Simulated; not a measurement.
# The (111) face of fcc Al (6-atom slab): surface electronic structure

How far below the vacuum do the levels of the (111) face of fcc Al (6-atom slab) lie, and where along the normal do they sit?

What experiments report for this system:
- Work function, clean Al(111): 4.24 eV (quoted literature experimental value). Quoted in “Microstructure, Corrosion and Mechanical Properties of TiC Particles/Al-5Mg Composite Fillers for Tungsten Arc Welding of 5083 Aluminum Alloy”, 2019, pmc:6766326.

Method: DFT, PBEsol, plane-wave PAW, scalar-relativistic; PAW set soft_1.

**1. Set-up**

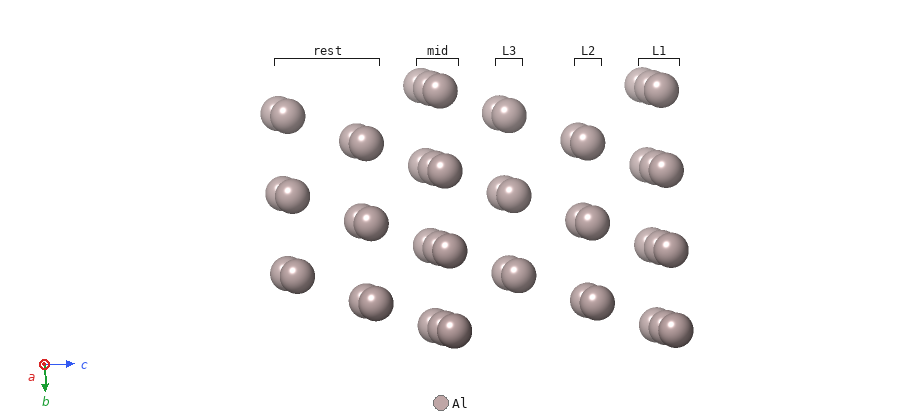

The starting structure, seen from the side, with the c axis across the page (aluminium light grey). 2×3×1 cells are drawn. Some periodic images of atoms are drawn too.

The cell holds 6 atoms: 6 Al. Cell: a = 2.864 Å, b = 2.864 Å, c = 25.691 Å, α = 90.0°, β = 90.0°, γ = 60.0°. It derives from Al. How the cell was made: stoichiometric; both faces alike; layers: 6. Regions: L1, 1 atom (1 Al); L2, 1 atom (1 Al); L3, 1 atom (1 Al); mid, 1 atom (1 Al); rest, 2 atoms (2 Al). Vacuum lies along c.

**2. Relaxation**

Levels and vacuum steps follow bond lengths, so the atoms are relaxed first. 2 atoms are held to stand for the bulk.

input.yaml

```yaml
crystal:
  lattice:
    - [2.8637824638, 0.0, 0.0]
    - [1.4318912319, 2.4801083646, 0.0]
    - [0.0, 0.0, 25.6913429511]
  atoms:
    - { symbol: Al, position: [0.0, 0.0, 0.727534679] }
    - { symbol: Al, position: [0.666666667, 0.666666667, 0.636520807] }
    - { symbol: Al, position: [0.333333333, 0.333333333, 0.545506936] }
    - { symbol: Al, position: [0.0, 0.0, 0.454493064] }
    - { symbol: Al, position: [0.666666667, 0.666666667, 0.363479193] }
    - { symbol: Al, position: [0.333333333, 0.333333333, 0.272465321] }
kpoints:
  mp_grid: { grid: [12, 12, 1] }
scf:
  occupations: { method: fermi_dirac, width: 0.05 }
  n_extra_bands: 8
hamiltonian:
  xc: pbesol
  pseudopotentials: { kind: paw, paw: { folder: soft_1 }, xc_functional: pbe }
output:
  forces: true
  write_potential: true
  volumetric_format: []
relax:
  f_tol: 0.03
  max_steps: 45
  constraints: [{ sites: [2, 3] }]
```

Started as:

```
$ dft run input.yaml --threads 4 --pin off --max-ram 11264MiB --backend cpu --events-out ev --progress --plain --runs-dir out
```

Numbers of over 12 decimals in the logs are rounded to 6 here.

The log of the run:

```text
scf.n_extra_bands = 8 over 9 filled bands (N_el = 18.0): the run solves 17 bands
Engine: dft, aarch64-unknown-linux-gnu
Pseudopotentials: kind: paw
Pseudopotential: Al, paw, valence charge 3, recommended cutoff 420 eV (normal), soft_1/Al.paw
Functional definition: PBEsol
  exchange = pbesol_x
  correlation = pbesol_c
Crystal: 6 atoms, lattice volume = 182.473 Å³
Basis set: ecut = 420 eV, 3601 PW (Γ), exchange–correlation on 40×40×360 points (8 copies of the dense FFT grid, shifted against one another)
Bands: 17, of which v1, the nominal top of the filled ones, is band 9 counted from 1 (8 counted from 0)
Symmetry: 12 space group operations
Space group: P-3m1 (ITA 164), of the structure as read, at distance tolerance 5.7e-5 Å
k-points: 19 of 144
Non-local potential: Al, projectors of the file, l = 0: 2, l = 1: 2, l = 2: 1
PAW form: soft (Blöchl's): semilocal exchange-correlation on the pseudo side does not see the compensation charge
PAW frozen core: Al, regenerated for the run's functional, and the local potential with it (the file was generated under x = pbe(κ = 0.804, μ = 0.219515), c = pbe(β = 0.066725))
PAW one-centre angular grid: Al, 110 points (default); XC on 64 Gauss nodes
Initial density: superposition of atomic densities (neutral atoms: chi_scale 0, normalization atom)
Initial wavefunctions: pseudopotential atomic-orbital guess
Functional: x = pbesol(κ = 0.804, μ = 0.123457), c = pbesol(β = 0.046)
SCF iter   1: F=—  HF=-3147.261227 eV  |F-HF|=—  |Δ(HF+E_count)|=         —  Δρ=1.98e-2  dr2=7.63e0  ethr=3.10e-3  ⟨swp⟩=9.6  Hψ=2635  notcnv=0  defer=1
preconditioner: auto → LDOS  [metal: Δε(μ)=0.038 eV  Ē_g=7.492 eV  σ=0.050 eV  W_gap=0.18  n_scr=14 (ndim 8)  ℏωp=11.7 eV  f_vac=0.345  D(μ)=4.02/eV (n_scr^D=16)  β→1.0]
SCF iter   2: F=—  HF=-3146.468756 eV  |F-HF|=—  |Δ(HF+E_count)|=   7.92e-1  Δρ=7.44e-3  dr2=5.50e-1  ethr=3.10e-3  ⟨swp⟩=3.3  Hψ=751  notcnv=0  defer=33
SCF iter   3: F=—  HF=-3146.454425 eV  |F-HF|=—  |Δ(HF+E_count)|=   1.43e-2  Δρ=2.35e-3  dr2=7.73e-2  ethr=3.06e-3  ⟨swp⟩=2.5  Hψ=473  notcnv=0  defer=33
SCF iter   4: F=—  HF=-3146.447576 eV  |F-HF|=—  |Δ(HF+E_count)|=   6.85e-3  Δρ=5.05e-4  dr2=1.99e-3  ethr=4.29e-4  ⟨swp⟩=2.5  Hψ=485  notcnv=0  defer=33
SCF iter   5: F=—  HF=-3146.447328 eV  |F-HF|=—  |Δ(HF+E_count)|=   2.48e-4  Δρ=1.23e-4  dr2=7.24e-5  ethr=1.11e-5  ⟨swp⟩=2.5  Hψ=531  notcnv=0  defer=33
SCF iter   6: F=-3146.447317 eV  HF=-3146.447325 eV  |F-HF|=7.49e-6  |Δ(HF+E_count)|=   3.17e-6  Δρ=3.85e-5  dr2=1.11e-5  ethr=1.25e-7  ⟨swp⟩=11.9  Hψ=2534  notcnv=0
SCF 1 converged in 6 iterations: F = -3146.447317 eV  dr2 = 1.11e-5
  Residual-converged pass: ⟨swp⟩=1.2  Hψ=402  notcnv=0  max |occ|·‖R‖ = 6.9e-9 eV (tolerance 1.0e-8 eV)  dr2=1.11e-5  dr2_onsite=5.93e-8  max |Δocc| = 6.9e-11
  greatest PAW one-centre occupation: 0.468 electrons in one spin orbital (limit 2), on the Al atom at site 5 (counted from 0), in its partial waves of l = 0
relax step   1: F+E_penalty+E_count = -3146.44731702 eV  Δ(F+E_penalty+E_count) = +0.000e0 eV  max|allowed force component| = 1.198e-1 eV/Å  Δτ_max = 0.0000 Å  (6 SCF iters, dr2 threshold 2.25e-5 eV, accepted)
Initial density: handed on by an earlier stage of this run
Initial wavefunctions: those handed on with the density
iter 1 solved again at ethr=7.03e-4 eV; its pass at ethr=3.10e-3 eV (dr2=1.27e-1 eV) is discarded
SCF iter   1: F=—  HF=-3146.463881 eV  |F-HF|=—  |Δ(HF+E_count)|=         —  Δρ=2.45e-3  dr2=1.27e-1  ethr=7.03e-4  ⟨swp⟩=1.5  Hψ=1731  notcnv=0  defer=31
preconditioner: auto → LDOS  [metal: Δε(μ)=0.116 eV  Ē_g=7.297 eV  σ=0.050 eV  W_gap=0.49  n_scr=14 (ndim 8)  ℏωp=11.7 eV  f_vac=0.372  D(μ)=3.54/eV (n_scr^D=14)  β→1.0]
SCF iter   2: F=—  HF=-3146.454708 eV  |F-HF|=—  |Δ(HF+E_count)|=   9.17e-3  Δρ=9.85e-4  dr2=1.47e-2  ethr=7.03e-4  ⟨swp⟩=2.1  Hψ=368  notcnv=0  defer=31
SCF iter   3: F=—  HF=-3146.453539 eV  |F-HF|=—  |Δ(HF+E_count)|=   1.17e-3  Δρ=4.45e-4  dr2=2.19e-3  ethr=8.15e-5  ⟨swp⟩=2.4  Hψ=452  notcnv=0  defer=35
SCF iter   4: F=—  HF=-3146.453300 eV  |F-HF|=—  |Δ(HF+E_count)|=   2.38e-4  Δρ=5.79e-5  dr2=1.43e-5  ethr=1.22e-5  ⟨swp⟩=1.8  Hψ=366  notcnv=0  defer=35
SCF iter   5: F=—  HF=-3146.453336 eV  |F-HF|=—  |Δ(HF+E_count)|=   3.56e-5  Δρ=1.87e-5  dr2=2.41e-6  ethr=7.96e-8  ⟨swp⟩=2.4  Hψ=552  notcnv=0  defer=35
SCF iter   6: F=—  HF=-3146.453336 eV  |F-HF|=—  |Δ(HF+E_count)|=   1.13e-7  Δρ=3.62e-6  dr2=1.06e-7  ethr=1.34e-8  ⟨swp⟩=2.2  Hψ=392  notcnv=0  defer=35
SCF iter   7: F=-3146.453336 eV  HF=-3146.453336 eV  |F-HF|=5.25e-9  |Δ(HF+E_count)|=   2.43e-8  Δρ=7.95e-7  dr2=7.24e-9  ethr=5.56e-10  ⟨swp⟩=9.6  Hψ=1803  notcnv=0
SCF 2 converged in 7 iterations: F = -3146.453336 eV  dr2 = 7.24e-9
relax step   2: F+E_penalty+E_count = -3146.45333610 eV  Δ(F+E_penalty+E_count) = -6.019e-3 eV  max|allowed force component| = 5.461e-2 eV/Å  Δτ_max = 0.0890 Å  (7 SCF iters, accepted)
SCF iter   1: F=—  HF=-3146.456285 eV  |F-HF|=—  |Δ(HF+E_count)|=         —  Δρ=7.42e-4  dr2=1.10e-2  ethr=6.45e-4  ⟨swp⟩=3.4  Hψ=919  notcnv=0  defer=35
preconditioner: auto → LDOS  [metal: Δε(μ)=0.078 eV  Ē_g=7.265 eV  σ=0.050 eV  W_gap=0.36  n_scr=14 (ndim 8)  ℏωp=11.7 eV  f_vac=0.363  D(μ)=3.82/eV (n_scr^D=14)  β→1.0]
SCF iter   2: F=—  HF=-3146.455499 eV  |F-HF|=—  |Δ(HF+E_count)|=   7.86e-4  Δρ=3.09e-4  dr2=1.43e-3  ethr=6.11e-5  ⟨swp⟩=1.6  Hψ=528  notcnv=0  defer=35
SCF iter   3: F=—  HF=-3146.455368 eV  |F-HF|=—  |Δ(HF+E_count)|=   1.31e-4  Δρ=1.29e-4  dr2=2.43e-4  ethr=7.94e-6  ⟨swp⟩=2.3  Hψ=451  notcnv=0  defer=35
SCF iter   4: F=—  HF=-3146.455351 eV  |F-HF|=—  |Δ(HF+E_count)|=   1.72e-5  Δρ=1.88e-5  dr2=1.76e-6  ethr=1.35e-6  ⟨swp⟩=1.6  Hψ=348  notcnv=0  defer=35
SCF iter   5: F=—  HF=-3146.455358 eV  |F-HF|=—  |Δ(HF+E_count)|=   7.31e-6  Δρ=6.15e-6  dr2=3.05e-7  ethr=5.56e-10  ⟨swp⟩=11.3  Hψ=2109  notcnv=0
SCF iter   6: F=-3146.455358 eV  HF=-3146.455358 eV  |F-HF|=1.36e-8  |Δ(HF+E_count)|=   6.05e-8  Δρ=1.36e-6  dr2=2.11e-8  ethr=5.56e-10  ⟨swp⟩=9.6  Hψ=1808  notcnv=0
SCF 3 converged in 6 iterations: F = -3146.455358 eV  dr2 = 2.11e-8
relax step   3: F+E_penalty+E_count = -3146.45535804 eV  Δ(F+E_penalty+E_count) = -2.022e-3 eV  max|allowed force component| = 5.234e-3 eV/Å  Δτ_max = 0.0278 Å  (6 SCF iters, accepted)
NSCF: frozen V_eff on 19 k-points
the search or the solves at the SCF's close seem to have found levels that the self-consistency loop had missed (the run counts 1). By its estimate they hold under 1e-12 electrons; where the run keeps them, the occupations were computed again with them
WARN: The output density's exchange-correlation potential varies sharply where the density is thin. Do not read a vacuum level from v_tot or v_xc, or from such a field of the output density. On a cell that repeats whose density bears no net charge and no dipole along the vacuum's axis use v_es (v_loc + v_h of the components); under efield.dipole_correction with no amplitude use v_es + v_field, which holds any externa [...]
SCF converged after 6 iterations
Free energy (F): -3146.455358 eV
Harris-Foulkes:  -3146.455358 eV  (|F-HF|=1.36e-8)
Internal energy: -3146.426203 eV  (E = F + TS)
E sigma→0 (E₀):  -3146.440781 eV
Entropy (-TS):   -0.029155 eV (-4.859 meV/atom)
Fermi energy:    2.332688 eV
--- Per-component energies (eV) ---
  E_band       = -32.617666
  E_kinetic    = 131.858308
  E_local      = -3703.041611  (includes V_loc(G=0)·N_el)
  E_nonlocal   = 60.858385
  E_hartree    = 1835.796448
  E_xc         = -222.287685
  E_vxc        = -173.237374  (∫ρ·V_xc dr)
  E_paw        = -2740.185162  (= ΣΔE_a)
  E_vpaw       = -20.645946  (= ΣTr[D̂ρ^β])
  E_aug_tail   = -0.000016  (compensation charges beyond the density's cutoff)
  E_ewald      = 1490.460296
  E_core_change = 0.114834  (= ΣΔE_core)
  E_smearing   = -0.029155  (= −TS)
  E_closure    = -0.000000  (closes the sum)
  Σ components = -3146.455358   (vs F -3146.455358, Δ=0.00e0)
--- Forces (eV/Å), atoms counted from 1 ---
  atom   1  Al    -0.00000000    -0.00000000     0.00357643
  atom   2  Al     0.00000000    -0.00000000     0.00523354
  atom   3  Al     0.00000000     0.00000000    -0.06863057
  atom   4  Al     0.00000000    -0.00000000     0.06863057
  atom   5  Al    -0.00000000     0.00000000    -0.00523354
  atom   6  Al     0.00000000     0.00000000    -0.00357643
  max |Σ_I F_I| component: 9.25e-18 eV/Å
--- Band table (eV; the first three rows and the last of 19) ---
  k-point 0: bands = [... 5 lower, -2.9308, -1.2328, 0.8923, 2.9986, 4.8875, 6.0191, 7.0433, 7.2147, ... 4 higher]
  k-point 1: bands = [... 5 lower, -2.7674, -1.0770, 1.0480, 3.1514, 5.0394, 6.1809, 7.1997, 7.3687, ... 4 higher]
  k-point 2: bands = [... 5 lower, -2.2797, -0.6102, 1.5107, 3.5976, 5.4628, 6.6291, 7.3837, 7.7034, ... 4 higher]
  k-point 18: bands = [... 5 lower, -0.2134, 0.3653, 0.5806, 0.5806, 1.0452, 1.7440, 1.7440, 3.2156, ... 4 higher]
--- Relaxed structure (3 steps of the walk, 3 accepted, 0 SCFs on fresh bases) ---
  F+E_penalty+E_count = -3146.45535804 eV   max|allowed force component| = 5.234e-3 eV/Å
  atoms:
    - { symbol: Al, position: [0, 0, 0.725151] }
    - { symbol: Al, position: [0.666667, 0.666667, 0.634446] }
    - { symbol: Al, position: [0.333333, 0.333333, 0.545506936] }
    - { symbol: Al, position: [0.0, 0.0, 0.454493] }
    - { symbol: Al, position: [0.666667, 0.666667, 0.365554] }
    - { symbol: Al, position: [0.333333, 0.333333, 0.274849] }
```

Wall time 3 s (4 threads of Arm Neoverse V2, shared host); peak memory 0.46 GiB.

Step by step:

| step | energy less that of the first step (eV) | largest force component (eV/Å) |
| --- | --- | --- |
| 1 | 0.0000 | 0.1198 |
| 2 | -0.0060 | 0.0546 |
| 3 | -0.0080 | 0.0052 |

The run keeps the 12 symmetry operations that it works with, so distortions that break them were not tested.

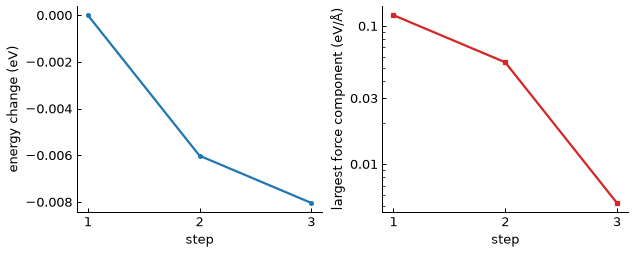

Energy and largest force along the relaxation.

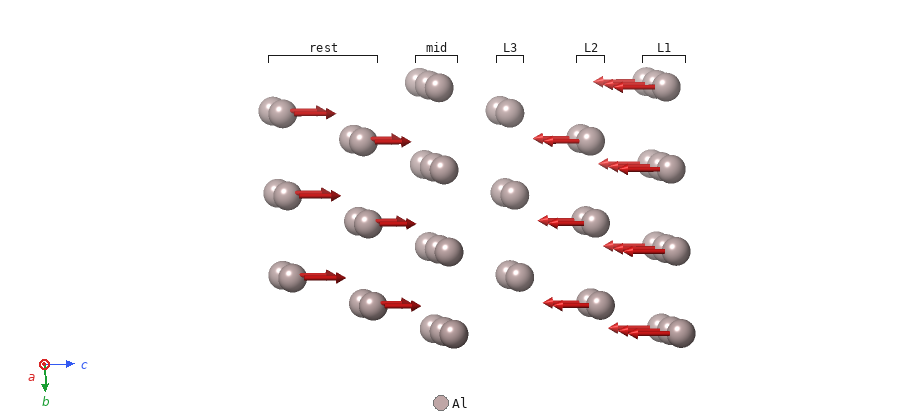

Displacements in the relaxation, exaggerated; the longest in the cell stands for 0.06 Å. 2×3×1 cells are drawn. Some periodic images of atoms are drawn too.

The atoms that moved most (Å):

| atom | dx | dy | dz | length |
| --- | --- | --- | --- | --- |
| Al1 | 0.000 | 0.000 | -0.061 | 0.061 |
| Al6 | 0.000 | 0.000 | 0.061 | 0.061 |
| Al2 | 0.000 | 0.000 | -0.053 | 0.053 |
| Al5 | 0.000 | 0.000 | 0.053 | 0.053 |

This step gave:

```yaml
free_energy: -3146.4554 eV
energy_at_zero_smearing: -3146.4408 eV
smearing_term_ts: 0.02916 eV
fermi_energy: 2.333 eV
symmetry_operations: 12
work_function_upper_face: 4.207 eV
work_function_lower_face: 4.207 eV
```

The relaxation ends 1.3 meV an atom lower, with a largest force component of 0.0052 eV/Å on the free atoms.

**3. Layer-resolved bands, DOS and potential**

This is the main run. States are solved along the surface zone's path and weighed by where they lie along the normal, since photoemission sees the top layers.

input.yaml

```yaml
crystal:
  lattice:
    - [2.8637824638, 0.0, 0.0]
    - [1.4318912319, 2.4801083646, 0.0]
    - [0.0, 0.0, 25.6913429511]
  atoms:
    - { symbol: Al, position: [0.0, 0.0, 0.7251508685] }
    - { symbol: Al, position: [0.6666666667, 0.6666666667, 0.6344455524] }
    - { symbol: Al, position: [0.3333333333, 0.3333333333, 0.545506936] }
    - { symbol: Al, position: [0.0, 0.0, 0.454493064] }
    - { symbol: Al, position: [0.6666666667, 0.6666666667, 0.3655544476] }
    - { symbol: Al, position: [0.3333333333, 0.3333333333, 0.2748491315] }
kpoints:
  mp_grid: { grid: [18, 18, 1] }
scf:
  occupations: { method: fermi_dirac, width: 0.05 }
  n_extra_bands: 8
hamiltonian:
  xc: pbesol
  pseudopotentials: { kind: paw, paw: { folder: soft_1 }, xc_functional: pbe }
output:
  forces: true
  write_potential: true
  volumetric_format: []
  dos:
    projected: true
    de: 0.05
    e_range: [-30, 12]
    method: { smearing: { sigma: 0.15, scheme: gaussian } }
  eigenstates:
    kpoints:
      - [-0.33333333, 0.33333333, 0.0]
      - [-0.36666667, 0.31666667, 0.0]
      - [-0.4, 0.3, 0.0]
      - [-0.43333333, 0.28333333, 0.0]
      - [-0.46666667, 0.26666667, 0.0]
      - [0.5, 0.25, 0.0]
      # [... 40 more points ...]
      - [-0.36666667, 0.26666667, 0.0]
      - [-0.35, 0.3, 0.0]
    e_range: [-8.0, 4.0]
    unfold:
      supercell_matrix: [[1, 0, 0], [0, 1, 0], [0, 0, 1]]
      layers:
        axis: 3
        edges: [0.119155, 0.410023, 0.410123, 0.589876, 0.589976, 0.880845]
```

The log of the run:

```text
[...]
Crystal: 6 atoms, lattice volume = 182.473 Å³
Basis set: ecut = 420 eV, 3601 PW (Γ), exchange–correlation on 40×40×360 points (8 copies of the dense FFT grid, shifted against one another)
Bands: 17, of which v1, the nominal top of the filled ones, is band 9 counted from 1 (8 counted from 0)
Symmetry: 12 space group operations
[...]
k-points: 37 of 324
[...]
SCF iter   1: F=—  HF=-3147.287471 eV  |F-HF|=—  |Δ(HF+E_count)|=         —  Δρ=2.03e-2  dr2=8.57e0  ethr=3.10e-3  ⟨swp⟩=9.6  Hψ=5062  notcnv=0  defer=2
[...]
SCF iter   8: F=-3146.429078 eV  HF=-3146.429078 eV  |F-HF|=3.11e-9  |Δ(HF+E_count)|=   1.07e-7  Δρ=7.86e-7  dr2=1.28e-9  ethr=5.56e-10  ⟨swp⟩=19.3  Hψ=5999  notcnv=0
SCF 1 converged in 8 iterations: F = -3146.429078 eV  dr2 = 1.28e-9
[...]
NSCF: frozen V_eff on 48 k-points
[...]
SCF converged after 8 iterations
Free energy (F): -3146.429078 eV
[...]
Internal energy: -3146.405775 eV  (E = F + TS)
E sigma→0 (E₀):  -3146.417426 eV
Entropy (-TS):   -0.023303 eV (-3.884 meV/atom)
Fermi energy:    2.413292 eV
[...]
--- Forces (eV/Å), atoms counted from 1 ---
  atom   1  Al    -0.00000000    -0.00000000    -0.00581264
  atom   2  Al    -0.00000000    -0.00000000     0.05305061
  atom   3  Al     0.00000000     0.00000000    -0.09612496
  atom   4  Al    -0.00000000    -0.00000000     0.09612496
  atom   5  Al     0.00000000     0.00000000    -0.05305061
  atom   6  Al    -0.00000000     0.00000000     0.00581264
  max |Σ_I F_I| component: 4.05e-18 eV/Å
--- Band table (eV; the first three rows and the last of 37) ---
  k-point 0: bands = [... 5 lower, -2.9375, -1.2393, 0.8863, 2.9937, 4.8849, 6.0231, 7.0464, 7.2178, ... 4 higher]
  k-point 1: bands = [... 5 lower, -2.8648, -1.1700, 0.9556, 3.0618, 4.9527, 6.0952, 7.1164, 7.2869, ... 4 higher]
  k-point 2: bands = [... 5 lower, -2.6473, -0.9623, 1.1627, 3.2643, 5.1527, 6.3091, 7.3207, 7.4869, ... 4 higher]
  k-point 36: bands = [... 5 lower, -0.2204, 0.3656, 0.5768, 0.5768, 1.0353, 1.7382, 1.7382, 3.2098, ... 4 higher]
```

The job ended after 3.7 s (4 threads; peak memory 0.48 GiB; 14 s of CPU time).

Reading the cycles: dr2 is the Hartree energy of the density residual (eV), the measure of convergence; HF is the Harris–Foulkes estimate of the energy, which meets the free energy F at convergence.

This step gave:

* free energy: -3146.4291 eV
* energy at zero smearing: -3146.4174 eV
* smearing term TS: 0.02330 eV
* Fermi energy: 2.413 eV
* zero of energy: Fermi level
* share of occupied states in no projected shell: 0.0152 of the occupied states in the window
* DOS at the Fermi level: 2.809 states/eV/cell
* work function, upper face: 4.137 eV
* work function, lower face: 4.137 eV

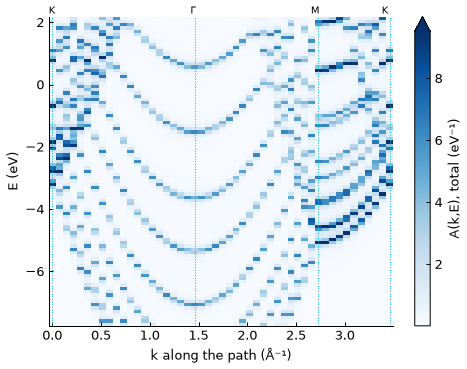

A(k,E), total over k along the path and E. Zero: Fermi level.

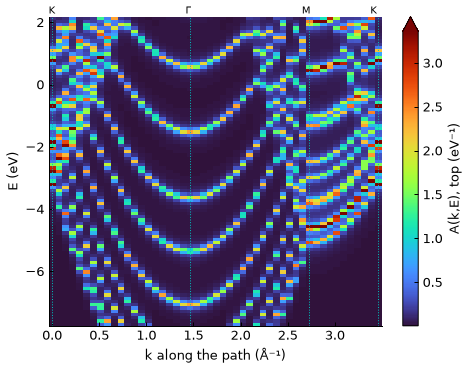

A(k,E), top over k along the path and E. Zero: Fermi level.

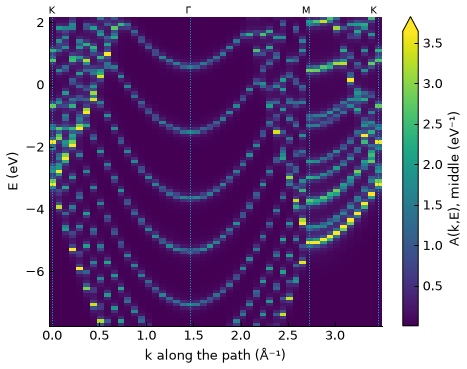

A(k,E), middle over k along the path and E. Zero: Fermi level.

[end of part 1 of 2]

[Logs are printed without paths, hosts, clocks, repeated set-up lines and the standing remarks that a program may print on its own settings, such as how far it seeks lower states.]

[Hosts, paths, dates, database ids (printed as entryN), source tags and the programs' standing remarks are cut or masked in the printed files.]

[Maps of the electrostatic potential energy from the program leave out the sawtooth potential of an applied field or a dipole correction, so their vacuum need not be flat; work functions include it.]
